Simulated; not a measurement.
## Run report: Cu, single-point calculation

System: Cu (Fm-3m, 1 atom in the cell).
Method: DFT PBE, scalar-relativistic, plane waves, PAW, PAW set soft_1, no spin polarisation.

The structure derives from an entry of the Crystallography Open Database. Figures and captions count atoms from 1; the log counts them from 0 in places.

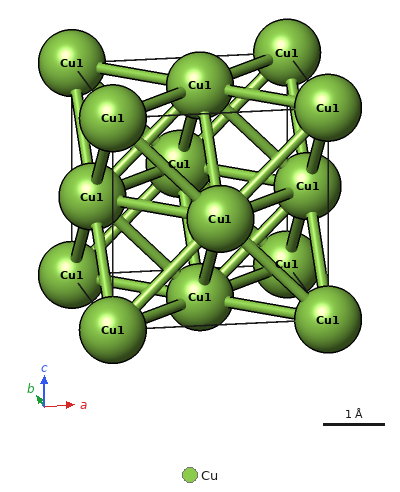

Fig. 1: The input geometry (ball-and-stick view of the cell 4 times as large as that of the calculation, set on its symmetry axes, seen slightly off an axis; atoms are numbered from 1 in the order of the input). An atom can appear more than once, as a periodic image.

### Input
```yaml
crystal:
  lattice:
    - [0.0, 1.8075, 1.8075]
    - [1.8075, 0.0, 1.8075]
    - [1.8075, 1.8075, 0.0]
  atoms:
    - { symbol: Cu, position: [0.0, 0.0, 0.0] }
basis:
  ecutwfc: 420
kpoints:
  mp_grid: { grid: [8, 8, 8] }
hamiltonian:
  xc: pbe
  pseudopotentials: { kind: paw, paw: { folder: soft_1 } }
scf:
  occupations: { method: gaussian, width: 0.1 }
output:
  forces: true
  stress: true
  eigenvalues: true
```

Hardware: 8 threads of Arm Neoverse N1, 98 GiB of memory available, shared host.

Run as:
```bash
dft run input.yaml --threads 8 --pin off --max-ram 22528MiB --backend cpu --events-out ev --progress --plain --runs-dir out
```

### Log
```
Engine: dft, aarch64-unknown-linux-gnu
Pseudopotentials: kind: paw
Pseudopotential: Cu, paw, valence charge 19, recommended cutoff 420 eV (normal), [file]
Functional definition: PBE
  parameter kappa = 0.804
  parameter beta = 0.06672455060314922
  exchange = pbe_x(kappa = kappa, mu = beta*pi^2/3)
  correlation = pbe_c(beta = beta)
Crystal: 1 atoms, lattice volume = 11.810 Å³
Basis set: ecut = 420 eV, 259 PW (Γ), exchange–correlation on 36×36×36 points (8 copies of the dense FFT grid, shifted against one another)
Bands: 14, of which v1, the nominal top of the filled ones, is band 10 counted from 1 (9 counted from 0)
Symmetry: 48 space group operations
Space group: Fm-3m (ITA 225), of the structure as read, at distance tolerance 2.3e-5 Å
k-points: 29 of 512
Non-local potential: Cu, projectors of the file, l = 0: 3, l = 1: 2, l = 2: 3, l = 3: 1
PAW form: soft (Blöchl's): semilocal exchange-correlation on the pseudo side does not see the compensation charge
PAW one-centre angular grid: Cu, 590 points (default); XC on 64 Gauss nodes
Initial density: superposition of atomic densities (chi_scale 0.1, normalization cell)
Initial wavefunctions: pseudopotential atomic-orbital guess
Functional: x = pbe(κ = 0.804, μ = 0.2195149727645171), c = pbe(β = 0.06672455060314922)
SCF iter   1: F=—  HF=-6626.066880 eV  |F-HF|=—  |Δ(HF+E_count)|=         —  Δρ=2.69e-1  dr2=5.12e0  ethr=3.10e-3  ⟨swp⟩=4.8  Hψ=1938  notcnv=0
preconditioner: auto → none  [metal: Δε(μ)=0.028 eV  Ē_g=15.774 eV  σ=0.100 eV  W_gap=0.16  n_scr=0 (ndim 8)  ℏωp=35.8 eV  f_vac=0.000  D(μ)=1.62/eV (n_scr^D=26)]
SCF iter   2: F=—  HF=-6625.175248 eV  |F-HF|=—  |Δ(HF+E_count)|=   8.92e-1  Δρ=5.12e-2  dr2=2.17e-1  ethr=3.10e-3  ⟨swp⟩=2.7  Hψ=970  notcnv=0  defer=9
SCF iter   3: F=—  HF=-6625.153835 eV  |F-HF|=—  |Δ(HF+E_count)|=   2.14e-2  Δρ=1.91e-2  dr2=2.85e-2  ethr=1.14e-3  ⟨swp⟩=1.3  Hψ=556  notcnv=0  defer=9
SCF iter   4: F=—  HF=-6625.152203 eV  |F-HF|=—  |Δ(HF+E_count)|=   1.63e-3  Δρ=9.62e-4  dr2=3.22e-5  ethr=1.50e-4  ⟨swp⟩=1.0  Hψ=421  notcnv=0  defer=9
SCF iter   5: F=—  HF=-6625.152290 eV  |F-HF|=—  |Δ(HF+E_count)|=   8.65e-5  Δρ=2.22e-4  dr2=4.15e-6  ethr=1.69e-7  ⟨swp⟩=2.0  Hψ=557  notcnv=0  defer=9
SCF iter   6: F=—  HF=-6625.152287 eV  |F-HF|=—  |Δ(HF+E_count)|=   2.82e-6  Δρ=2.94e-5  dr2=5.54e-8  ethr=5.26e-10  ⟨swp⟩=4.4  Hψ=1627  notcnv=0
SCF iter   7: F=-6625.152287 eV  HF=-6625.152287 eV  |F-HF|=7.28e-12  |Δ(HF+E_count)|=   1.10e-8  Δρ=1.75e-6  dr2=1.95e-10  ethr=2.92e-10  ⟨swp⟩=3.0  Hψ=1058  notcnv=0
SCF 1 converged in 7 iterations: F = -6625.152287 eV  dr2 = 1.95e-10
  greatest PAW one-centre occupation: 1.000 electrons in one spin orbital (limit 2), on the Cu atom at site 0 (counted from 0), in its partial waves of l = 0
SCF converged after 7 iterations
Free energy (F): -6625.152287 eV
Harris-Foulkes:  -6625.152287 eV  (|F-HF|=7.28e-12)
Internal energy: -6625.149100 eV  (E = F + TS)
E sigma→0 (E₀):  -6625.150694 eV
Entropy (-TS):   -0.003187 eV (-3.187 meV/atom)
Fermi energy:    16.295345 eV
--- Per-component energies (eV) ---
  E_band       = -367.002704
  E_kinetic    = 261.843710
  E_local      = -4504.713734  (includes V_loc(G=0)·N_el)
  E_nonlocal   = 889.989796
  E_hartree    = 1908.259636
  E_xc         = -69.014593
  E_vxc        = -89.117184  (∫ρ·V_xc dr)
  E_paw        = -1815.061248  (= ΣΔE_a)
  E_vpaw       = -741.524399  (= ΣTr[D̂ρ^β])
  E_aug_tail   = 0.001029  (compensation charges beyond the density's cutoff)
  E_ewald      = -3296.453696
  E_smearing   = -0.003187  (= −TS)
  E_closure    = 0.000000  (closes the sum)
  Σ components = -6625.152287   (vs F -6625.152287, Δ=0.00e0)
--- Forces (eV/Å), atoms counted from 1 ---
  atom   1  Cu    -0.00000000     0.00000000    -0.00000000
  max |Σ_I F_I| component: 1.64e-32 eV/Å
--- Stress (GPa, compression-positive) ---
        2.512861      -0.000000       0.000000
        0.000000       2.512861      -0.000000
        0.000000      -0.000000       2.512861
  P = ⅓ Tr σ = 2.5129 GPa (25.129 kbar)
--- Band table (eV; the first three rows and the last of 29) ---
  k-point 0: bands = ["-96.2089", "-53.5215", "-53.5215", "-53.5215", "6.9476", "13.3598", "13.3598", "13.3598", "14.1940", "14.1940", "38.9656", "41.5132", "41.5132", "41.5132"]
  k-point 1: bands = ["-96.2067", "-53.5371", "-53.5238", "-53.5238", "7.5097", "13.2483", "13.4546", "13.4546", "14.1648", "14.1648", "35.1279", "39.5594", "40.3019", "40.3019"]
  k-point 2: bands = ["-96.2018", "-53.5751", "-53.5295", "-53.5295", "9.0681", "13.0977", "13.5178", "13.5178", "14.2783", "14.2783", "28.7726", "38.8199", "39.0837", "39.0837"]
  k-point 28: bands = ["-96.1901", "-53.5931", "-53.5931", "-53.5632", "12.2244", "12.8387", "12.8387", "14.1502", "14.9162", "22.5331", "22.5331", "24.6527", "25.1045", "44.5347"]
```

### Results in brief

```json
{"quantity": "outcome", "value": "converged"}
{"quantity": "space group (tolerance 0.01 Å)", "value": "Fm-3m (225)"}
{"quantity": "electrons treated", "value": "19"}
{"quantity": "free energy", "value": "−6625.1523 eV"}
{"quantity": "Fermi energy", "value": "16.295 eV"}
{"quantity": "gap on the k-point mesh", "value": "none (metallic)"}
{"quantity": "pressure", "value": "2.51 GPa"}
{"quantity": "largest force (length of the vector)", "value": "under 0.001 eV/Å"}
{"quantity": "peak memory", "value": "0.26 GiB"}
```
